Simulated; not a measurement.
**Molecular dynamics, with input and output: Ga2H6S2 (part 1 of 2)**

Ga2H6S2, SMILES [SH+]1[GaH2-][SH+][GaH2-]1, computed with RKS r2SCAN-d3bj/def2-SVP.

The geometry comes from this level: PBE0-D4/def2-TZVP.

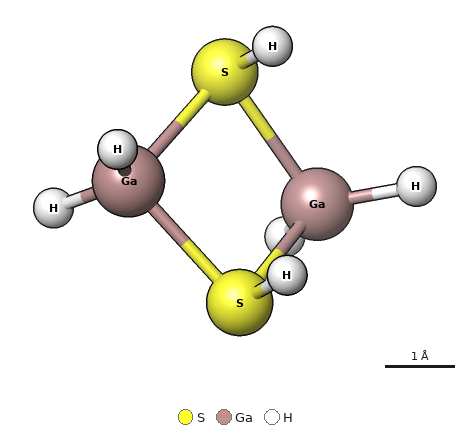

Figure 1. The starting structure (ball-and-stick view, seen at a tilt). Sticks mark near contacts. Bond lengths as drawn: Ga–H 1.56 Å, Ga–S 2.40 Å and H–S 1.34 Å.

The input:
```yaml
crystal:
  periodic: [false, false, false]
  atoms:
    - {symbol: S, position_ang: [-0.542065, 1.329630, -1.015540]}
    - {symbol: Ga, position_ang: [0.733145, -0.687089, -1.306165]}
    - {symbol: S, position_ang: [0.474872, -1.401503, 0.974346]}
    - {symbol: Ga, position_ang: [-1.195427, 0.324527, 1.067897]}
    - {symbol: H, position_ang: [0.465206, 2.058906, -0.508101]}
    - {symbol: H, position_ang: [-0.182553, -1.634516, -2.138548]}
    - {symbol: H, position_ang: [2.226654, -0.296894, -1.533851]}
    - {symbol: H, position_ang: [1.475243, -0.653687, 1.468273]}
    - {symbol: H, position_ang: [-2.545395, -0.395112, 0.770078]}
    - {symbol: H, position_ang: [-0.826581, 1.304640, 2.224612]}
basis:
  gaussian: {orbitals: def2-SVP}
hamiltonian: {xc: {name: r2SCAN}, dispersion: d3bj}
md: {timestep: 2 fs, n_steps: 20, ensemble: nvt_nose_hoover, temperature: 1500, initial_velocities: maxwell_boltzmann, seed: 541}
```

Run as:
```bash
dft run in.yaml --threads 4 --pin off --events-out ev --progress --plain --max-ram 11315MiB
```

Output:
```
Warning: the engine holds no damping parameters fitted to this dispersion correction and functional, so the run takes those fitted to r2scan beside the three-body term, which d3bj leaves out (hamiltonian.dispersion, under Limitations)
Functional definition: r2SCAN
  name "r2SCAN"
  cite "Furness, Kaplan, Ning, Perdew & Sun, J. Phys. Chem. Lett. 11, 8208 (2020) doi:10.1021/acs.jpclett.0c02405"
  cite "Furness, Kaplan, Ning, Perdew & Sun, J. Phys. Chem. Lett. 11, 9248 (2020) doi:10.1021/acs.jpclett.0c03077"
  parent r2scan
  parameter k0 = 0.174
  parameter k1 = 0.065
  parameter a1 = 4.9479
  exchange = r2scan_x(k0 = k0, k1 = k1, a1 = a1)
  correlation = r2scan_c
1468 factors; their error is unknown
mean field evaluation 1: about -126503.4981 eV, gradient 3.4e1 eV
mean field evaluation 2: about -126503.0735 eV, gradient 4.4e1 eV
mean field evaluation 4: about -126505.2207 eV, gradient 8.3e-1 eV
mean field evaluation 8: about -126505.1332 eV, gradient 5.1e-2 eV
mean field -126505.13322118 eV, -4648.9778976192 hartree, gradient 3.1e-5 eV, S^2 0.000000; 0 other end points of the search recorded, 0 dependent functions left out
the calculation of the forces begins
reference -126505.13323527 eV, -4648.9778981370 hartree; 50, 50 occupied and 80, 80 virtual orbitals, 1468 factors
md step     0: t =     0.00 fs  T =  1500.0 K  F+E_penalty+E_count = -126505.21956923 eV  E_kin = 1.551120 eV  conserved = -126503.66844925 eV  (26 SCF iters)
these checks for a lower state are left out or cut short: starts, cluster_reference, orbital_swaps, neighbouring_geometries, increment
1468 factors; their error is unknown
mean field evaluation 16: about -126504.7116 eV, gradient 1.0e1 eV
mean field -126504.78346187 eV, -4648.9650442016 hartree, gradient 6.5e-6 eV, S^2 0.000000; 0 other end points of the search recorded, 0 dependent functions left out
[... from here on the field's lines of each further geometry are left out, up to the last ...]
md step     1: t =     2.00 fs  T =  1215.8 K  F+E_penalty+E_count = -126504.86959964 eV  E_kin = 1.257280 eV  conserved = -126503.61234384 eV  (30 SCF iters, 3 dispersion substeps)
md step     2: t =     4.00 fs  T =   854.5 K  F+E_penalty+E_count = -126504.45582234 eV  E_kin = 0.883599 eV  conserved = -126503.57242335 eV  (29 SCF iters, 3 dispersion substeps)
md step     3: t =     6.00 fs  T =   908.5 K  F+E_penalty+E_count = -126504.55281640 eV  E_kin = 0.939441 eV  conserved = -126503.61402676 eV  (28 SCF iters, 3 dispersion substeps)
md step     4: t =     8.00 fs  T =   908.4 K  F+E_penalty+E_count = -126504.58484870 eV  E_kin = 0.939323 eV  conserved = -126503.64694075 eV  (30 SCF iters, 3 dispersion substeps)
md step     5: t =    10.00 fs  T =   570.7 K  F+E_penalty+E_count = -126504.16886323 eV  E_kin = 0.590106 eV  conserved = -126503.58103556 eV  (29 SCF iters, 3 dispersion substeps)
md step     6: t =    12.00 fs  T =   388.5 K  F+E_penalty+E_count = -126504.01244687 eV  E_kin = 0.401786 eV  conserved = -126503.61373946 eV  (29 SCF iters, 3 dispersion substeps)
md step     7: t =    14.00 fs  T =   364.5 K  F+E_penalty+E_count = -126503.96832493 eV  E_kin = 0.376918 eV  conserved = -126503.59535031 eV  (30 SCF iters, 3 dispersion substeps)
md step     8: t =    16.00 fs  T =   484.9 K  F+E_penalty+E_count = -126504.11037000 eV  E_kin = 0.501471 eV  conserved = -126503.61409457 eV  (30 SCF iters, 3 dispersion substeps)
md step     9: t =    18.00 fs  T =   583.1 K  F+E_penalty+E_count = -126504.21253522 eV  E_kin = 0.602965 eV  conserved = -126503.61663982 eV  (30 SCF iters, 3 dispersion substeps)
md step    10: t =    20.00 fs  T =   561.0 K  F+E_penalty+E_count = -126504.18396915 eV  E_kin = 0.580130 eV  conserved = -126503.61320951 eV  (30 SCF iters, 3 dispersion substeps)
md step    11: t =    22.00 fs  T =   595.2 K  F+E_penalty+E_count = -126504.17567409 eV  E_kin = 0.615443 eV  conserved = -126503.57223683 eV  (30 SCF iters, 3 dispersion substeps)
md step    12: t =    24.00 fs  T =   900.7 K  F+E_penalty+E_count = -126504.56112741 eV  E_kin = 0.931386 eV  conserved = -126503.64554413 eV  (29 SCF iters, 3 dispersion substeps)
md step    13: t =    26.00 fs  T =   897.3 K  F+E_penalty+E_count = -126504.53453897 eV  E_kin = 0.927893 eV  conserved = -126503.62732988 eV  (30 SCF iters, 3 dispersion substeps)
md step    14: t =    28.00 fs  T =   630.0 K  F+E_penalty+E_count = -126504.21668717 eV  E_kin = 0.651486 eV  conserved = -126503.59030535 eV  (29 SCF iters, 3 dispersion substeps)
md step    15: t =    30.00 fs  T =   660.6 K  F+E_penalty+E_count = -126504.23397215 eV  E_kin = 0.683085 eV  conserved = -126503.58005469 eV  (30 SCF iters, 3 dispersion substeps)
md step    16: t =    32.00 fs  T =   952.7 K  F+E_penalty+E_count = -126504.60762215 eV  E_kin = 0.985213 eV  conserved = -126503.65705360 eV  (29 SCF iters, 3 dispersion substeps)
md step    17: t =    34.00 fs  T =   857.6 K  F+E_penalty+E_count = -126504.44424847 eV  E_kin = 0.886873 eV  conserved = -126503.59847744 eV  (28 SCF iters, 3 dispersion substeps)
md step    18: t =    36.00 fs  T =   713.8 K  F+E_penalty+E_count = -126504.29853672 eV  E_kin = 0.738101 eV  conserved = -126503.60745036 eV  (30 SCF iters, 3 dispersion substeps)
md step    19: t =    38.00 fs  T =   683.5 K  F+E_penalty+E_count = -126504.25657592 eV  E_kin = 0.706803 eV  conserved = -126503.60237750 eV  (30 SCF iters, 3 dispersion substeps)
the calculation of the forces begins
reference -126504.22078096 eV, -4648.9443660596 hartree; 50, 50 occupied and 80, 80 virtual orbitals, 1468 factors
1468 factors; their error is unknown
mean field -126504.22076697 eV, -4648.9443655456 hartree, gradient 1.0e-5 eV, S^2 0.000000; 1 other end points of the search recorded, 0 dependent functions left out
the calculation of the forces begins
reference -126504.22078096 eV, -4648.9443660596 hartree; 50, 50 occupied and 80, 80 virtual orbitals, 1468 factors
md step    20: t =    40.00 fs  T =   742.1 K  F+E_penalty+E_count = -126504.30638262 eV  E_kin = 0.767385 eV  conserved = -126503.59765919 eV  (28 SCF iters, 3 dispersion substeps)
```

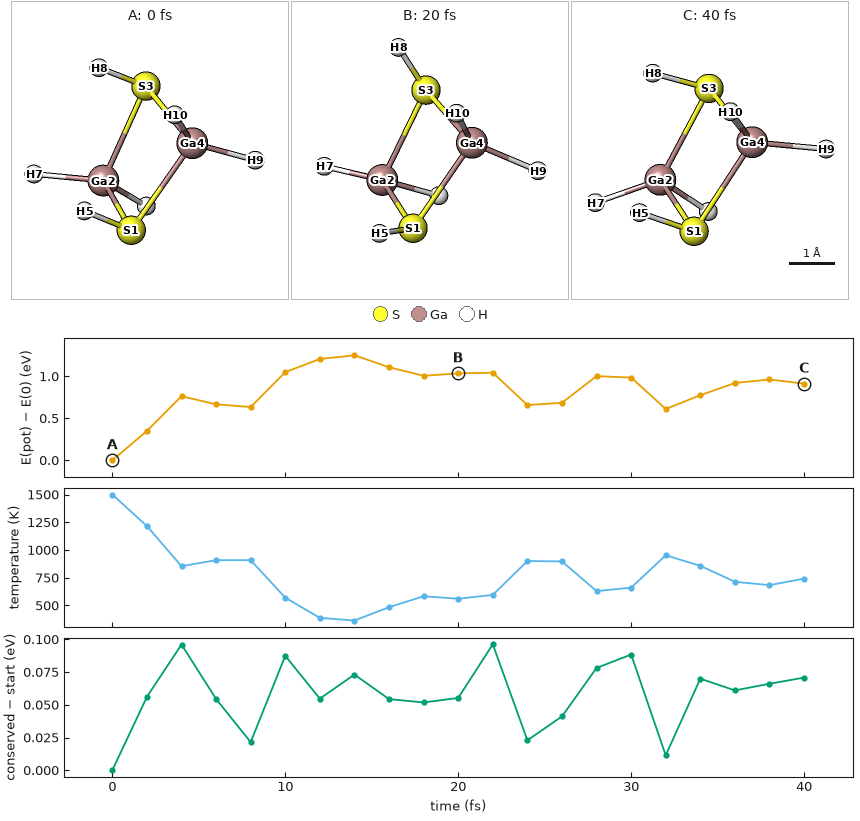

Figure 2. Frames of the molecular dynamics (ball-and-stick, seen at a tilt) above the curves, on which the letters mark them. The trajectory kept here has 21 frames over 40 fs. The temperature starts at 1500 K, ranges from 364 to 1500 K and averages 745 K over the second half. The potential energy ends 0.913 eV above its first value. The conserved quantity stays within 0.096 eV. After an unweighted best fit of the last frame on the first, the root-mean-square displacement is 0.20 Å, and H7 has moved furthest (0.38 Å).

```
Total energy: -126504.30639661 eV, -4648.9475123768 hartree
Atom 0 at    -0.600666     1.267688    -1.053264 Å, force     1.670552     1.255221     0.926832 eV/Å
Atom 1 at     0.800655    -0.678724    -1.303815 Å, force    -1.354782    -0.177316    -1.045291 eV/Å
Atom 2 at     0.396548    -1.434288     0.927501 Å, force     2.512571     1.107110     0.247043 eV/Å
Atom 3 at    -1.197069     0.355584     1.111412 Å, force    -1.343493    -0.309571     0.238843 eV/Å
Atom 4 at     0.568720     2.014746    -0.620758 Å, force    -1.812831    -0.784146    -0.425781 eV/Å
Atom 5 at    -0.297809    -1.427072    -2.121005 Å, force     0.052784    -0.508096     0.015893 eV/Å
Atom 6 at     2.001371    -0.151707    -2.132510 Å, force     0.547048    -0.088861     0.617599 eV/Å
Atom 7 at     1.576268    -0.650250     1.282481 Å, force    -1.723396    -1.152159    -0.089076 eV/Å
Atom 8 at    -2.715136    -0.433859     1.120695 Å, force     1.487639     0.791407    -0.224662 eV/Å
Atom 9 at    -0.721981     1.317534     2.270859 Å, force    -0.036093    -0.133589    -0.261400 eV/Å
Dipole moment:     0.494568     0.184509     0.246119 e Å
```

Trajectory as extended XYZ (Å, eV, eV/Å), 20 of the 21 frames kept, from step=0 to step=20:
```
10
Properties=species:S:1:pos:R:3:forces:R:3 step=0 time_fs=0.0 energy=-126505.21957 temperature=1500.0
S    -0.5421    1.3296   -1.0155   -0.1978  -0.0102  -0.1564
Ga    0.7331   -0.6871   -1.3062    0.0668  -0.1052  -0.1784
S     0.4749   -1.4015    0.9743   -0.1187  -0.2227  -0.0015
Ga   -1.1954    0.3245    1.0679   -0.1780   0.0233   0.1229
H     0.4652    2.0589   -0.5081    0.1902   0.1522   0.0897
H    -0.1826   -1.6345   -2.1385    0.0398   0.0456   0.0422
H     2.2267   -0.2969   -1.5339   -0.0612  -0.0091   0.0188
H     1.4752   -0.6537    1.4683    0.1973   0.1330   0.1036
H    -2.5454   -0.3951    0.7701    0.0657   0.0320   0.0104
H    -0.8266    1.3046    2.2246   -0.0041  -0.0390  -0.0514
10
Properties=species:S:1:pos:R:3:forces:R:3 step=1 time_fs=2.0 energy=-126504.86960 temperature=1215.8
S    -0.5439    1.3159   -1.0132    0.9627   1.2932   0.4220
Ga    0.7347   -0.6847   -1.3061   -0.7853  -0.0583   0.4783
S     0.4720   -1.3987    0.9584    1.0929   0.6263   1.1662
Ga   -1.1931    0.3279    1.0698   -1.1337  -0.5281  -0.0320
H     0.4254    2.2113   -0.4647   -0.9897  -1.1176  -0.6591
H    -0.1740   -1.6547   -2.0314   -0.4586  -0.2888  -0.3852
H     2.1724   -0.4365   -1.4666    1.4724   0.4234  -0.3017
H     1.5143   -0.6648    1.6093   -1.1921  -0.8036  -0.8612
H    -2.6324   -0.4376    0.6900    1.1706   0.6375   0.3869
H    -0.8143    1.3121    2.2423   -0.1394  -0.1842  -0.2142
10
Properties=species:S:1:pos:R:3:forces:R:3 step=2 time_fs=4.0 energy=-126504.45582 temperature=854.5
S    -0.5446    1.3038   -1.0103    1.0895   1.9050   0.5050
Ga    0.7358   -0.6823   -1.3059   -0.8690   0.0796   0.6825
S     0.4705   -1.3951    0.9439    1.2593   0.6851   1.8499
Ga   -1.1914    0.3310    1.0717   -1.4589  -0.7994  -0.1402
H     0.3477    2.3209   -0.4466   -1.1083  -1.6863  -0.9015
H    -0.1831   -1.6859   -1.9390   -0.6771  -0.3719  -0.5647
H     2.1745   -0.5599   -1.4110    1.9235   0.4884  -0.4372
H     1.5076   -0.7068    1.7174   -1.5000  -0.9258  -1.3337
H    -2.6745   -0.4558    0.6246    1.5435   0.8471   0.6067
H    -0.8073    1.3124    2.2519   -0.2023  -0.2218  -0.2667
10
Properties=species:S:1:pos:R:3:forces:R:3 step=3 time_fs=6.0 energy=-126504.55282 temperature=908.5
S    -0.5440    1.2939   -1.0068    0.5226   1.6980   0.1534
Ga    0.7365   -0.6799   -1.3052    0.3059  -0.1229   0.4842
S     0.4705   -1.3906    0.9316    0.6116   0.2079   1.8353
Ga   -1.1905    0.3336    1.0736   -1.4653  -0.9521  -0.2453
H     0.2275    2.3659   -0.4630   -0.5152  -1.4147  -0.6931
H    -0.2180   -1.7313   -1.8683   -0.4195  -0.0130  -0.4562
H     2.2503   -0.6646   -1.3720    0.6145   0.4149  -0.4462
H     1.4436   -0.7841    1.7744   -0.9399  -0.4890  -1.1378
H    -2.6575   -0.4414    0.5826    1.4692   0.8149   0.6977
H    -0.8081    1.3043    2.2512   -0.1838  -0.1440  -0.1920
10
Properties=species:S:1:pos:R:3:forces:R:3 step=4 time_fs=8.0 energy=-126504.58485 temperature=908.4
S    -0.5428    1.2861   -1.0031   -0.6513   0.2861  -0.7012
Ga    0.7373   -0.6776   -1.3043    1.3292  -0.6412   0.2471
S     0.4713   -1.3860    0.9215   -0.9638  -0.7741   0.7185
Ga   -1.1904    0.3357    1.0753   -1.1053  -0.9348  -0.2828
H     0.0876    2.3568   -0.5060    0.6902   0.0803   0.0433
H    -0.2691   -1.7773   -1.8149    0.0330   0.5046  -0.2829
H     2.3496   -0.7535   -1.3502   -0.7482   0.4667  -0.4621
H     1.3435   -0.8802    1.7878    0.5953   0.4685   0.1194
H    -2.5843   -0.3959    0.5672    0.9191   0.5259   0.6182
H    -0.8159    1.2907    2.2432   -0.0982   0.0179  -0.0175
10
Properties=species:S:1:pos:R:3:forces:R:3 step=5 time_fs=10.0 energy=-126504.16886 temperature=570.7
S    -0.5423    1.2787   -1.0002   -1.6090  -1.4487  -1.5412
Ga    0.7389   -0.6756   -1.3032    1.7757  -1.0490   0.0981
S     0.4709   -1.3822    0.9122   -2.3308  -1.5238  -0.6051
Ga   -1.1909    0.3373    1.0768   -0.0102  -0.5028  -0.0159
H    -0.0260    2.3507   -0.5473    1.6775   1.9059   0.7877
H    -0.3189   -1.8039   -1.7724    0.3639   0.8529  -0.1921
H     2.4203   -0.8245   -1.3460   -1.4249   0.5601  -0.4761
H     1.2662   -0.9585    1.8058    1.9521   1.1890   1.5571
H    -2.4758   -0.3302    0.5755   -0.4083  -0.1739   0.2109
H    -0.8274    1.2777    2.2345    0.0140   0.1903   0.1766
```

The run behind this (10 atoms in its input) took 82 s of wall time on 4 threads of Arm Neoverse V2. The host was shared, and the program was a development build.
